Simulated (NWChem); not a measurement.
**HF/3-21G run of NOF (nitrosyl fluoride)**

Aim: the vertical ionisation energy of NOF (nitrosyl fluoride) at HF/3-21G, from 2 runs. 

Program for the calculation: NWChem 7.3.0.

3 further runs of the same task are left out: 3 set aside as unsound or not needed. Runs told in other sessions of the task aren't counted.

**Experimental background.**

NIST CCCBDB; in doubt, as an older value, an estimate or one at odds with other calculations quotes, for the gas: dipole moment 1.81 D.

How close the calculation comes is told below.

### 1 The molecule

The species is NOF (3 atoms), meant as a singlet with charge 0. SMILES: `O=NF`. Geometry: relaxed at PBE0-D4/def2-TZVP.

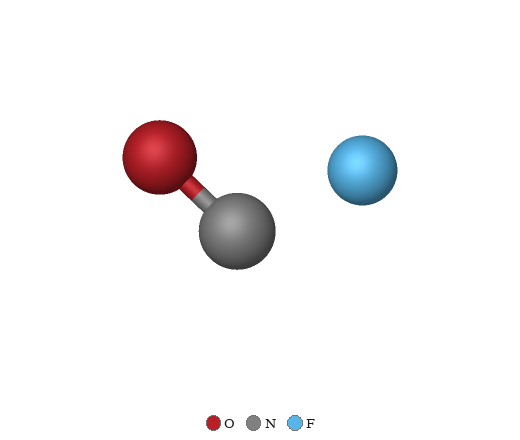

Viewed from a chosen angle; oxygen red, nitrogen grey, fluorine blue.

### 2 Energy and forces at HF/3-21G

fno.nw

```
start fno
title "nitrosyl fluoride"
memory total 2200 mb
charge 0

geometry units angstrom noautosym nocenter noautoz
  O     0.868350    0.242970    0.504740
  N     0.148930   -0.482540    0.029910
  F    -1.017290    0.239580   -0.534650
end

basis spherical bse
  * library 3-21G
end

scf
  thresh 1e-08
  maxiter 80
end

task scf gradient
```

Command:

```bash
$ nwchem fno.nw > fno.out
```

Log, cut to the lines that bear on the results:

```text
[...]
  functions       =    27
[...]
  wavefunction    = RHF
[...]
         Total SCF energy =   -227.333092982757
      One-electron energy =   -445.899193698120
      Two-electron energy =    152.093174205576
 Nuclear repulsion energy =     66.472926509786
        Time for solution =      0.3s
[...]
                         RHF ENERGY GRADIENTS
    atom               coordinates                        gradient
                 x          y          z           x          y          z
   1 O       1.640944   0.459147   0.953820   -0.024518  -0.027259  -0.016456
   2 N       0.281437  -0.911868   0.056522    0.029683   0.025623   0.019125
   3 F      -1.922399   0.452741  -1.010342   -0.005164   0.001635  -0.002669
[...]
```

Wall time 0.99 s (1 thread of Intel Xeon Platinum 8375C at 2.90GHz (Ice Lake), shared host); peak memory 0.099 GiB.

### 3 The doublet cation: the energy at UHF/3-21G

run.py

```python
from ase import Atoms
from ase.calculators.nwchem import NWChem

atoms = Atoms(['O', 'N', 'F'], positions=[
    [0.868350, 0.242970, 0.504740],
    [0.148930, -0.482540, 0.029910],
    [-1.017290, 0.239580, -0.534650],
])

calc = NWChem(
    label='calc',
    theory='scf',
    memory='2200 mb',
    basis='3-21G',
    basispar='spherical bse',
    charge=1,
    scf={'nopen': '1', 'uhf': None, 'thresh': '1e-08', 'maxiter': '80'},
    task='energy',
)
atoms.calc = calc

print(f"energy = {atoms.get_potential_energy():.6f} eV")
```

Command:

```bash
$ export ASE_NWCHEM_COMMAND="nwchem PREFIX.nwi > PREFIX.nwo"
$ python run.py
```

Log:

```text
energy = -6174.404418 eV
```

The calculator wrote calc.nwi:

```
title "calc"

permanent_dir calc

scratch_dir calc

start calc

geometry units angstrom nocenter noautosym noautoz
  O  8.6834999999999996e-01 2.4296999999999999e-01 5.0473999999999997e-01
  N  1.4893000000000001e-01 -4.8254000000000002e-01 2.9909999999999999e-02
  F  -1.0172900000000000e+00 2.3957999999999999e-01 -5.3464999999999996e-01
end

charge 1

memory 2200 mb

basis spherical bse noprint
   * library 3-21G
end

scf
  nopen 1
  uhf
  thresh 1e-08
  maxiter 80
end

task scf energy
```

calc.nwo, cut to the lines that bear on the results:

```text
[...]
  functions       =    27
[...]
  wavefunction    = UHF
[...]
         Total SCF energy =   -226.905179054753
      One electron energy =   -435.910628782479
      Two electron energy =    142.532523217939
 Nuclear repulsion energy =     66.472926509786
                       Sz =      0.5000
                 Sz(Sz+1) =      0.7500
                      S^2 =      1.0458
[...]
```

Wall time 2.2 s (1 thread of Intel Xeon Platinum 8375C at 2.90GHz (Ice Lake), shared host); peak memory 0.099 GiB.

### 4 Results

Level: HF/3-21G.

| quantity | value |
| --- | --- |
| singlet NOF: total energy | -227.33309 Eh |
| singlet NOF: dipole moment | 1.24 D |
| singlet NOF: HOMO energy | -13.41 eV |
| singlet NOF: LUMO energy | 1.83 eV |
| singlet NOF: HOMO–LUMO gap | 15.24 eV |
| singlet NOF: largest force on an atom | 2.243 eV/Å |
| doublet cation: total energy | -226.90518 Eh |
| doublet cation: HOMO energy (highest over α and β) | -26.36 eV |
| doublet cation: LUMO energy (lowest over α and β) | -10.04 eV |
| doublet cation: ⟨S²⟩ | 1.046 |
| vertical ionisation energy (to the doublet cation) | 11.644 eV |

What this shows: Removing an electron at fixed nuclei costs 11.64 eV (269 kcal/mol). The largest force (singlet NOF) is 2.24 eV/Å: the shape isn't a stationary point for this species at this level. −ε(HOMO) before ionisation, 13.41 eV, is 1.77 eV above this ionisation energy. At HF/3-21G: Experiment gives 1.81 D for the dipole moment (NIST CCCBDB; in doubt, as an older value, an estimate or one at odds with other calculations), so the computed value is 0.57 D (31 %) too low. ⟨S²⟩ (doublet cation) is 1.05 where a pure doublet has 0.75: the reference is spin-contaminated.
